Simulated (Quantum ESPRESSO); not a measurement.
# Band structure of PbSe

Clausthalite (PbSe) (space group Fm3̄m, No. 225); a = 6.121 Å. These bands were calculated in Quantum ESPRESSO with the PBE functional (a plane-wave cutoff of 1415 eV). Dots are the computed points. Zero is the top of the valence band.

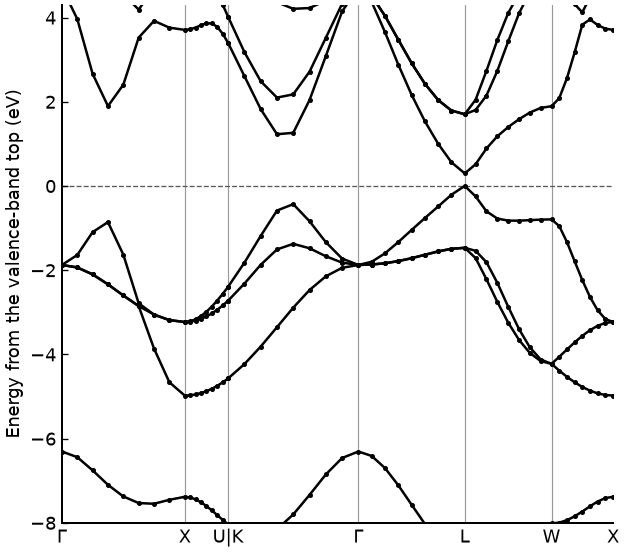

Both band edges lie at L on this path. The smallest gap on the path, 0.30 eV, is a vertical one to within 0.01 eV. The top valence bands (3 of them) reach down to −5.0 eV. The run leaves out spin–orbit coupling, which for Pb splits and shifts bands noticeably.

| point | highest filled (eV) | lowest empty (eV) | difference (eV) |
| --- | --- | --- | --- |
| Γ | −1.88 | 4.71 | 6.59 |
| X | −3.23 | 3.71 | 6.94 |
| U | −2.39 | 3.40 | 5.79 |
| K | −2.39 | 3.40 | 5.79 |
| L | 0.00 | 0.30 | 0.30 |
| W | −0.79 | 1.89 | 2.69 |

Some of these levels lie outside the frame of the plot.

Measured cost of this study's runs, whether or not they are used above (Quantum ESPRESSO's pw.x, PBE, PbSe, 2 atoms, cutoff 104 Ry), all on 8 MPI ranks of Arm Neoverse V2, shared host:

| run | k-mesh | wall time |
| --- | --- | --- |
| SCF | 6×6×6 | 9.7 s |
| bands at fixed density | – | 6.7 s |

Each time is that of one step. Some steps read the files of earlier runs, which need not all be listed here.

[This study's Quantum ESPRESSO runs used version 7.5.]
